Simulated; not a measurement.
## The self-interstitial H_i (4-fold void) in MgH2 (P4_2/mnm) at charge +1

One charge state (+1) of a self-interstitial in MgH2 (P4_2/mnm), run in a cell of 72 host atoms with 1 H put in.

Method: plane-wave PAW DFT, PBEsol; relaxation and single points of a defect supercell at fixed charge in a uniform background.

## 1. Starting point

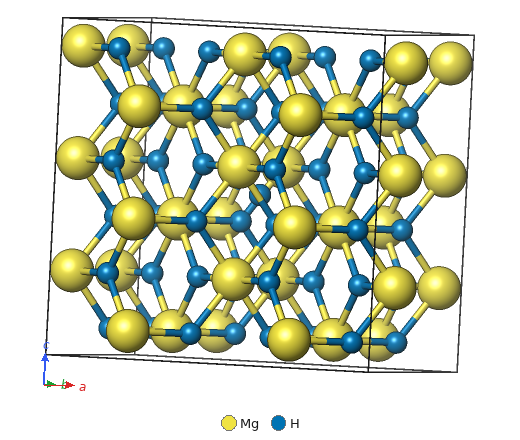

The starting structure, seen from a free direction (magnesium yellow, hydrogen blue). Some periodic images of atoms are drawn too.

The cell holds 73 atoms: 24 Mg and 49 H. Its edges and angles: a = 8.954 Å, b = 8.954 Å, c = 9.023 Å, α = 90.0°, β = 90.0°, γ = 90.0°. It derives from MgH2 (space group P4_2/mnm). Nearest the centre at fractional (0.250, 0.000, 0.750): H73 at 0.00 Å, H33 at 1.79 Å, H36 at 1.79 Å, H16 at 1.79 Å, H17 at 1.79 Å, Mg31 at 2.36 Å, Mg14 at 2.36 Å, Mg50 at 2.36 Å. The cell carries charge +1.

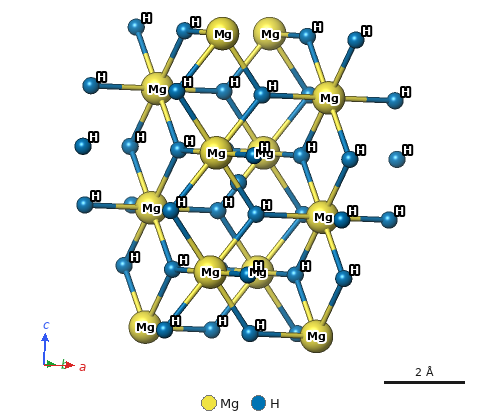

The atoms within 5 Å of the centre. Bonds to atoms that aren't drawn are left out.

As a file:

```xyz
73
Lattice="8.9544 0.0000 0.0000 0.0000 8.9544 0.0000 0.0000 0.0000 9.0232" Properties=species:S:1:pos:R:3 pbc="T T T"
Mg    2.2386    2.2386    1.5039
Mg    0.0000    0.0000    0.0000
H     3.1141    3.1141    0.0000
H     3.6017    0.8755    1.5039
H     1.3631    1.3631    0.0000
H     0.8755    3.6017    1.5039
Mg    2.2386    2.2386    4.5116
Mg    0.0000    0.0000    3.0077
H     3.1141    3.1141    3.0077
H     3.6017    0.8755    4.5116
H     1.3631    1.3631    3.0077
H     0.8755    3.6017    4.5116
Mg    2.2386    2.2386    7.5194
Mg    0.0000    0.0000    6.0155
H     3.1141    3.1141    6.0155
H     3.6017    0.8755    7.5194
H     1.3631    1.3631    6.0155
H     0.8755    3.6017    7.5194
Mg    2.2386    6.7158    1.5039
Mg    0.0000    4.4772    0.0000
H     3.1141    7.5913    0.0000
H     3.6017    5.3527    1.5039
H     1.3631    5.8403    0.0000
H     0.8755    8.0789    1.5039
Mg    2.2386    6.7158    4.5116
Mg    0.0000    4.4772    3.0077
H     3.1141    7.5913    3.0077
H     3.6017    5.3527    4.5116
H     1.3631    5.8403    3.0077
H     0.8755    8.0789    4.5116
Mg    2.2386    6.7158    7.5194
Mg    0.0000    4.4772    6.0155
H     3.1141    7.5913    6.0155
H     3.6017    5.3527    7.5194
H     1.3631    5.8403    6.0155
H     0.8755    8.0789    7.5194
Mg    6.7158    2.2386    1.5039
Mg    4.4772    0.0000    0.0000
H     7.5913    3.1141    0.0000
H     8.0789    0.8755    1.5039
H     5.8403    1.3631    0.0000
H     5.3527    3.6017    1.5039
Mg    6.7158    2.2386    4.5116
Mg    4.4772    0.0000    3.0077
H     7.5913    3.1141    3.0077
H     8.0789    0.8755    4.5116
H     5.8403    1.3631    3.0077
H     5.3527    3.6017    4.5116
Mg    6.7158    2.2386    7.5194
Mg    4.4772    0.0000    6.0155
H     7.5913    3.1141    6.0155
H     8.0789    0.8755    7.5194
H     5.8403    1.3631    6.0155
H     5.3527    3.6017    7.5194
Mg    6.7158    6.7158    1.5039
Mg    4.4772    4.4772    0.0000
H     7.5913    7.5913    0.0000
H     8.0789    5.3527    1.5039
H     5.8403    5.8403    0.0000
H     5.3527    8.0789    1.5039
Mg    6.7158    6.7158    4.5116
Mg    4.4772    4.4772    3.0077
H     7.5913    7.5913    3.0077
H     8.0789    5.3527    4.5116
H     5.8403    5.8403    3.0077
H     5.3527    8.0789    4.5116
Mg    6.7158    6.7158    7.5194
Mg    4.4772    4.4772    6.0155
H     7.5913    7.5913    6.0155
H     8.0789    5.3527    7.5194
H     5.8403    5.8403    6.0155
H     5.3527    8.0789    7.5194
H     2.2386    0.0000    6.7674
```

Known beforehand: the electronic dielectric constant, (4.16, 4.16, 4.21), and the static one, (11.89, 11.89, 8.50), from a response run on this crystal (DFPT, PBEsol) at that run's own cell.

The cell's shortest repeat is 9.0 Å.

## 2. Relaxation, PBEsol

Each atom starts 0.05 Å or so off its site in a random direction: a symmetric start keeps its symmetry, and would miss off-centre moves and Jahn–Teller distortions. Forces are taken at the zone centre alone. The cell holds 1 electron fewer than the neutral one, with a uniform background that keeps it neutral on the whole.

qp1.relax_smeared/input.yaml reads:

```yaml
crystal:
  lattice:
    - [4.47718515, 0.0, 0.0]
    - [0.0, 4.47718515, 0.0]
    - [0.0, 0.0, 3.0077407]
  atoms:
    - { symbol: Mg, position: [0.5, 0.5, 0.5] }
    - { symbol: Mg, position: [0.0, 0.0, 0.0] }
    - { symbol: H, position: [0.69554375, 0.69554375, 0.0] }
    - { symbol: H, position: [0.80445625, 0.19554375, 0.5] }
    - { symbol: H, position: [0.30445625, 0.30445625, 0.0] }
    - { symbol: H, position: [0.19554375, 0.80445625, 0.5] }
  supercell: [2, 2, 3]
  defects: [{ interstitial: { symbol: H, position: [0.25, 0.0, 0.75] } }]
total_charge: 1
basis:
  ecutwfc: 420
  xc_grid: 2
hamiltonian:
  xc: pbesol
kpoints:
  mp_grid: { grid: [1, 1, 1] }
scf:
  occupations: { method: fermi_dirac, width: 0.01 }
  max_iter: 100
output:
  forces: true
  charged_corrections: { epsilon: [4.16, 4.16, 4.21], static_epsilon: [11.89, 11.89, 8.5] }
relax:
  f_tol: 0.01
  max_steps: 80
  random_displacement: { amplitude: 0.05, seed: 9168 }
checkpoint:
  write: "../qp1.relax_smeared.run"
  compress: false
  write_wavefunctions: true
  write_every: 100000
```

Launch:

```console
$ dft run input.yaml --threads 4 --pin off --max-ram 7536MiB --backend cpu --events-out ev --progress --plain --runs-dir out
```

Numbers of over 12 decimals in the logs are rounded to 6 here.

Output:

```text
[... repeated set-up lines and file paths are left out, and long positions are rounded to six places ...]
Engine: dft, aarch64-unknown-linux-gnu
Pseudopotentials: kind: paw
Pseudopotential: Mg, paw, valence charge 10, recommended cutoff 420 eV (normal), Mg.paw
Pseudopotential: H, paw, valence charge 1, recommended cutoff 420 eV (normal), H.paw
Functional definition: PBEsol
  exchange = pbesol_x
  correlation = pbesol_c
Crystal: 73 atoms, lattice volume = 723.489 Å³
Basis set: ecut = 420 eV, 14111 PW (Γ), exchange–correlation on 120×120×128 points (8 copies of the dense FFT grid, shifted against one another)
Bands: 217, of which v1, the nominal top of the filled ones, is band 144 counted from 1 (143 counted from 0)
Symmetry: 1 space group operations
k-points: 1
Non-local potential: Mg, projectors of the file, l = 0: 3, l = 1: 2, l = 2: 1
Non-local potential: H, projectors of the file, l = 0: 2, l = 1: 1
PAW form: soft (Blöchl's): semilocal exchange-correlation on the pseudo side does not see the compensation charge
PAW frozen core: Mg, regenerated for the run's functional, and the local potential with it (the file was generated under x = pbe(κ = 0.804, μ = 0.219515), c = pbe(β = 0.066725))
PAW one-centre angular grid: Mg, 110 points (default); XC on 64 Gauss nodes
PAW one-centre angular grid: H, 110 points (default); XC on 64 Gauss nodes
Initial density: superposition of atomic densities (neutral atoms scaled as one to the charged cell's electrons: chi_scale 0, normalization atom), corrected by the library's trained network
Initial wavefunctions: pseudopotential atomic-orbital guess
Functional: x = pbesol(κ = 0.804, μ = 0.123457), c = pbesol(β = 0.046)
SCF iter   1: F=—  HF=-46669.108928 eV  |F-HF|=—  |Δ(HF+E_count)|=         —  Δρ=1.29e-2  dr2=2.04e0  ethr=1.77e-3  ⟨swp⟩=6.0  Hψ=876  notcnv=0  defer=26
preconditioner: auto → Resta (q_TF=auto, 2.340 Å⁻¹)  ε∞=2.8  [insulator: Δε(μ)=2.289 eV  Ē_g=9.990 eV  σ=0.010 eV  W_gap=1.00  n_scr=170 (ndim 8)  ℏωp=13.5 eV  f_vac=0.000  D(μ)=0.00/eV (n_scr^D=0)  ε∞_Penn≈2.8]
SCF iter   2: F=—  HF=-46668.503180 eV  |F-HF|=—  |Δ(HF+E_count)|=   6.06e-1  Δρ=5.65e-3  dr2=3.38e-1  ethr=7.07e-4  ⟨swp⟩=2.0  Hψ=256  notcnv=0  defer=67
SCF iter   3: F=—  HF=-46668.374369 eV  |F-HF|=—  |Δ(HF+E_count)|=   1.29e-1  Δρ=1.27e-3  dr2=1.51e-2  ethr=1.17e-4  ⟨swp⟩=3.0  Hψ=210  notcnv=0  defer=67
SCF iter   4: F=—  HF=-46668.370960 eV  |F-HF|=—  |Δ(HF+E_count)|=   3.41e-3  Δρ=2.30e-4  dr2=4.03e-4  ethr=5.24e-6  ⟨swp⟩=2.0  Hψ=304  notcnv=0  defer=67
SCF iter   5: F=—  HF=-46668.371352 eV  |F-HF|=—  |Δ(HF+E_count)|=   3.92e-4  Δρ=4.61e-5  dr2=2.36e-5  ethr=1.40e-7  ⟨swp⟩=2.0  Hψ=198  notcnv=0  defer=67
SCF iter   6: F=-46668.371355 eV  HF=-46668.371354 eV  |F-HF|=2.09e-7  |Δ(HF+E_count)|=   2.00e-6  Δρ=1.14e-5  dr2=9.16e-7  ethr=8.68e-10  ⟨swp⟩=4.0  Hψ=557  notcnv=0
SCF 1 converged in 6 iterations: F = -46668.371355 eV  dr2 = 9.16e-7
  greatest PAW one-centre occupation: 1.000 electrons in one spin orbital (limit 2), on the Mg atom at site 48 (counted from 0), in its partial waves of l = 0
relax step   1: F+E_penalty+E_count = -46668.37135464 eV  Δ(F+E_penalty+E_count) = +0.000e0 eV  max|allowed force component| = 1.169e0 eV/Å  Δτ_max = 0.0000 Å  (6 SCF iters, dr2 threshold 2.50e-6 eV, accepted)
[... the SCF cycles and remarks between the steps are left out from here to the last step ...]
relax step   2: F+E_penalty+E_count = -46669.65625676 eV  Δ(F+E_penalty+E_count) = -1.285e0 eV  max|allowed force component| = 5.339e-1 eV/Å  Δτ_max = 0.1949 Å  (5 SCF iters, dr2 threshold 8.54e-5 eV, accepted)
relax step   3: F+E_penalty+E_count = -46670.05484564 eV  Δ(F+E_penalty+E_count) = -3.986e-1 eV  max|allowed force component| = 1.014e0 eV/Å  Δτ_max = 0.1922 Å  (5 SCF iters, dr2 threshold 1.78e-5 eV, accepted)
relax step   4: F+E_penalty+E_count = -46670.36662574 eV  Δ(F+E_penalty+E_count) = -3.118e-1 eV  max|allowed force component| = 8.005e-1 eV/Å  Δτ_max = 0.1951 Å  (4 SCF iters, dr2 threshold 1.00e-4 eV, accepted)
relax step   5: F+E_penalty+E_count = -46670.54259723 eV  Δ(F+E_penalty+E_count) = -1.760e-1 eV  max|allowed force component| = 9.951e-1 eV/Å  Δτ_max = 0.1995 Å  (4 SCF iters, dr2 threshold 1.00e-4 eV, accepted)
relax step   6: F+E_penalty+E_count = -46670.71368153 eV  Δ(F+E_penalty+E_count) = -1.711e-1 eV  max|allowed force component| = 4.074e-1 eV/Å  Δτ_max = 0.2000 Å  (4 SCF iters, dr2 threshold 1.00e-4 eV, accepted)
relax step   7: F+E_penalty+E_count = -46670.89586116 eV  Δ(F+E_penalty+E_count) = -1.822e-1 eV  max|allowed force component| = 2.635e-1 eV/Å  Δτ_max = 0.1635 Å  (5 SCF iters, dr2 threshold 2.78e-5 eV, accepted)
relax step   8: F+E_penalty+E_count = -46670.98179609 eV  Δ(F+E_penalty+E_count) = -8.593e-2 eV  max|allowed force component| = 4.714e-1 eV/Å  Δτ_max = 0.1949 Å  (5 SCF iters, dr2 threshold 1.16e-5 eV, accepted)
relax step   9: F+E_penalty+E_count = -46671.05310878 eV  Δ(F+E_penalty+E_count) = -7.131e-2 eV  max|allowed force component| = 2.286e-1 eV/Å  Δτ_max = 0.2000 Å  (4 SCF iters, dr2 threshold 9.30e-5 eV, accepted)
relax step  10: F+E_penalty+E_count = -46671.08543444 eV  Δ(F+E_penalty+E_count) = -3.233e-2 eV  max|allowed force component| = 2.545e-1 eV/Å  Δτ_max = 0.1953 Å  (5 SCF iters, dr2 threshold 1.23e-5 eV, accepted)
relax step  11: F+E_penalty+E_count = -46671.09721594 eV  Δ(F+E_penalty+E_count) = -1.178e-2 eV  max|allowed force component| = 2.630e-2 eV/Å  Δτ_max = 0.1052 Å  (5 SCF iters, dr2 threshold 1.52e-5 eV, accepted)
relax step  12: F+E_penalty+E_count = -46671.09866845 eV  Δ(F+E_penalty+E_count) = -1.453e-3 eV  max|allowed force component| = 7.818e-3 eV/Å  Δτ_max = 0.0164 Å  (5 SCF iters, accepted)
SCF iter   1: F=—  HF=-46671.098624 eV  |F-HF|=—  |Δ(HF+E_count)|=         —  Δρ=4.07e-4  dr2=7.86e-4  ethr=2.13e-6  ⟨swp⟩=5.0  Hψ=511  notcnv=0  defer=64
SCF iter   2: F=—  HF=-46671.098482 eV  |F-HF|=—  |Δ(HF+E_count)|=   1.42e-4  Δρ=1.90e-4  dr2=1.73e-4  ethr=2.73e-7  ⟨swp⟩=2.0  Hψ=252  notcnv=0  defer=65
SCF iter   3: F=—  HF=-46671.098448 eV  |F-HF|=—  |Δ(HF+E_count)|=   3.43e-5  Δρ=1.68e-5  dr2=2.41e-6  ethr=6.02e-8  ⟨swp⟩=2.0  Hψ=196  notcnv=0  defer=65
SCF iter   4: F=—  HF=-46671.098734 eV  |F-HF|=—  |Δ(HF+E_count)|=   2.86e-4  Δρ=2.59e-6  dr2=5.93e-8  ethr=3.47e-11  ⟨swp⟩=3.0  Hψ=675  notcnv=0
SCF iter   5: F=-46671.098734 eV  HF=-46671.098734 eV  |F-HF|=5.38e-10  |Δ(HF+E_count)|=   3.72e-8  Δρ=5.36e-7  dr2=1.95e-9  ethr=2.06e-11  ⟨swp⟩=2.0  Hψ=531  notcnv=0
SCF 13 converged in 5 iterations: F = -46671.098734 eV  dr2 = 1.95e-9
relax step  13: F+E_penalty+E_count = -46671.09873372 eV  Δ(F+E_penalty+E_count) = -6.526e-5 eV  max|allowed force component| = 4.769e-3 eV/Å  Δτ_max = 0.0116 Å  (5 SCF iters, accepted)
NSCF: frozen V_eff on 1 k-points
the band table was solved once a step of the walk had ended and its energy, with any forces and stress, was formed, with the checks that follow a solve (939 applications of the Hamiltonian). They found nothing against the state; [...]
SCF converged after 5 iterations
Free energy (F): -46671.098734 eV
Harris-Foulkes:  -46671.098734 eV  (|F-HF|=5.38e-10)
Internal energy: -46671.098734 eV  (E = F + TS)
E sigma→0 (E₀):  -46671.098734 eV
Fermi energy:    3.920444 eV
--- Per-component energies (eV) ---
  E_band       = -8940.910616
  E_kinetic    = 2494.653271
  E_local      = -41244.673145  (includes V_loc(G=0)·N_el)
  E_nonlocal   = 2366.526284
  E_hartree    = 14782.903383
  E_xc         = -1124.066923
  E_vxc        = -1460.868359  (∫ρ·V_xc dr)
  E_paw        = -6767.471524  (= ΣΔE_a)
  E_vpaw       = -662.294335  (= ΣTr[D̂ρ^β])
  E_aug_tail   = -0.061792  (compensation charges beyond the density's cutoff)
  E_ewald      = -17180.320981
  E_core_change = 1.412694  (= ΣΔE_core)
  E_smearing   = -0.000000  (= −TS)
  E_closure    = -0.000000  (closes the sum)
  E_deformation_potential = 10.183689  (in the stress; not in F)
  Σ components = -46671.098734   (vs F -46671.098734, Δ=0.00e0)
--- Forces (eV/Å), atoms counted from 1 ---
  atom   1  Mg     0.00245523     0.00084387     0.00003756
  atom   2  Mg     0.00102842    -0.00024159    -0.00029508
  [... 10 atoms left out ...]
  atom  13  Mg     0.00034047     0.00221258     0.00124689
  atom  14  Mg     0.00120114    -0.00045650     0.00017625
  [... 1 atom left out ...]
  atom  16  H     -0.00249773    -0.00305092    -0.00063698
  atom  17  H      0.00131844    -0.00297832     0.00130641
  [... 3 atoms left out ...]
  atom  21  H     -0.00308775     0.00183710    -0.00153949
  [... 9 atoms left out ...]
  atom  31  Mg     0.00183768     0.00056205    -0.00078600
  [... 1 atom left out ...]
  atom  33  H     -0.00248642     0.00333651     0.00206223
  [... 2 atoms left out ...]
  atom  36  H      0.00465891     0.00476900    -0.00077623
  [... 13 atoms left out ...]
  atom  50  Mg     0.00253527    -0.00089036    -0.00115529
  [... 22 atoms left out ...]
  atom  73  H     -0.00217255    -0.00395187    -0.00006158
  max |Σ_I F_I| component: 4.10e-6 eV/Å
--- Charged-cell corrections in eV (Makov–Payne, q = +1.000 e, ε = [11.890, 11.890, 8.500]) ---
  F (periodic)     = -46671.098734  (uncorrected; the corrections below are reported, never added to it)
  E_corr1          = +0.211756  (monopole, q²α_M/2ε̄L, of the cell on which ε is isotropic)
  F Makov-Payne    = -46670.886978  (F + E_corr1; no measured alignment; for a localised charge, not one spread in a band: unchecked)
  no potential alignment in this run, which stands beside a crystal: run the host's input off dft write-host-input, and read the two finished runs by dft place-levels (neither reads a slab, a wire or a sheet, whose cell leaves a vacuum)
--- Band table (eV) ---
  k-point 0: bands = ["-71.5292", "-71.5282", "-71.4553", "-71.2491", [... 209 left out ...] "13.7539", "13.7689", "13.8086", "13.9969"]
--- Relaxed structure (13 steps of the walk, 13 accepted, 0 SCFs on fresh bases) ---
  F+E_penalty+E_count = -46671.09873372 eV   max|allowed force component| = 4.769e-3 eV/Å
  atoms:
    - { symbol: Mg, position: [0.252871, 0.250535, 0.166672] }
    - { symbol: Mg, position: [-0.021099, 0.024283, 0.015919] }
    [... 10 atoms left out ...]
    - { symbol: Mg, position: [0.254393, 0.252679, 0.832848] }
    - { symbol: Mg, position: [-0.021161, 0.024249, 0.649820] }
    [... 1 atom left out ...]
    - { symbol: H, position: [0.406090, 0.099386, 0.832883] }
    - { symbol: H, position: [0.152949, 0.147058, 0.669742] }
    [... 3 atoms left out ...]
    - { symbol: H, position: [0.345413, 0.850255, -0.007509] }
    [... 9 atoms left out ...]
    - { symbol: Mg, position: [0.278953, 0.724148, 0.832866] }
    [... 1 atom left out ...]
    - { symbol: H, position: [0.345407, 0.850200, 0.673210] }
    [... 2 atoms left out ...]
    - { symbol: H, position: [0.074280, 0.866309, 0.832990] }
    [... 13 atoms left out ...]
    - { symbol: Mg, position: [0.502562, 0.000797, 0.666359] }
    [... 22 atoms left out ...]
    - { symbol: H, position: [0.136232, -0.071663, 0.832937] }
```

Wall time 26 s (4 threads of Arm Neoverse V2, shared host); peak memory 0.82 GiB; 94 s of CPU time.

The steps of the relaxation:

```tsv
step	energy less that of the first step (eV)	largest force component (eV/Å)
1	0.0000	1.1688
2	-1.2849	0.5339
3	-1.6835	1.0140
4	-1.9953	0.8005
5	-2.1712	0.9951
6	-2.3423	0.4074
7	-2.5245	0.2635
8	-2.6104	0.4714
9	-2.6818	0.2286
10	-2.7141	0.2545
11	-2.7259	0.0263
12	-2.7273	0.0078
13	-2.7274	0.0048
```

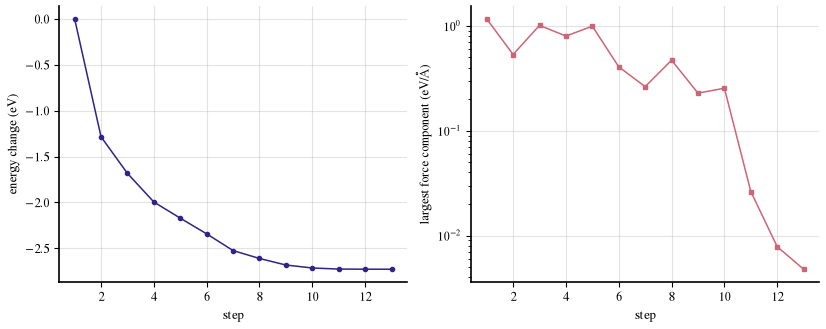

Energy and largest force along the relaxation.

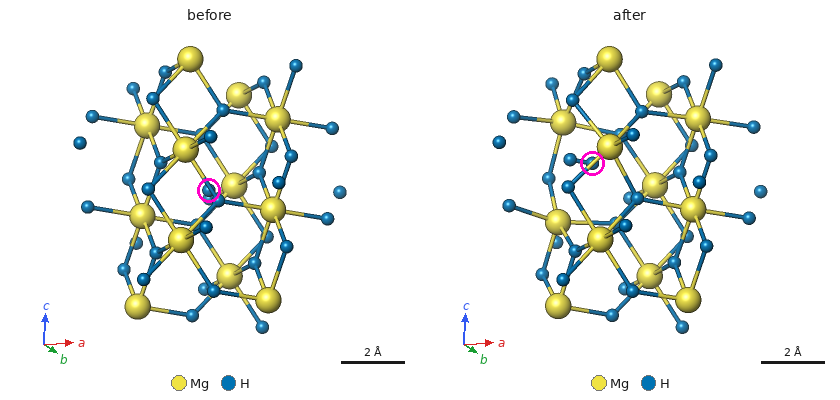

Before and after: the atoms that start within 5 Å of the centre. H73, which moves most, is ringed if it is among them. Bonds to atoms that aren't drawn are left out.

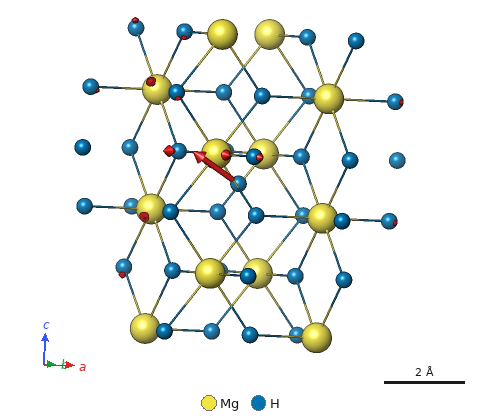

Displacements in the relaxation from the typed sites near the centre, scaled, the mean shift taken out; the longest in the cell stands for 1.41 Å. Bonds to atoms that aren't drawn are left out.

The atoms that moved most (Å, from the sites as typed, ahead of the random displacement, the mean shift of all atoms taken out):

```tsv
atom	dx	dy	dz	length
H73	-1.018	-0.639	0.742	1.413
H36	-0.210	-0.319	-0.009	0.382
Mg31	0.259	-0.229	-0.010	0.346
Mg14	-0.189	0.220	-0.158	0.330
Mg2	-0.189	0.220	0.138	0.321
H34	0.158	-0.127	-0.010	0.203
H46	-0.040	0.073	-0.160	0.181
H40	-0.040	0.073	0.140	0.163
```

The largest force component ends at 0.0048 eV/Å, within the tolerance of 0.01 eV/Å. The energy fell by 2.73 eV, counted from the randomly displaced start.

Neighbours of H73 at the end:

```tsv
atom	distance (Å)
H36	0.785
Mg31	2.231
Mg2	2.334
Mg14	2.335
H5	2.453
H17	2.455
H21	2.464
H33	2.465
```

Among the atoms that came to bonding distance: H36–H73 0.79 Å (from 1.79).

[end of part 1 of 2]

[Logs are printed without paths, hosts, clocks, repeated set-up lines and the standing remarks that a program may print on its own settings, such as how far it seeks lower states.]

[Hosts, paths, dates, database ids (printed as entryN), source tags and the programs' standing remarks are cut or masked in the printed files.]

[A defect's name tells the site on which it was built; relaxed atoms can leave that site.]

[For some hosts the program warned that the k-mesh of the response run may be too coarse for force constants and the static dielectric constant; such warnings are not shown here.]
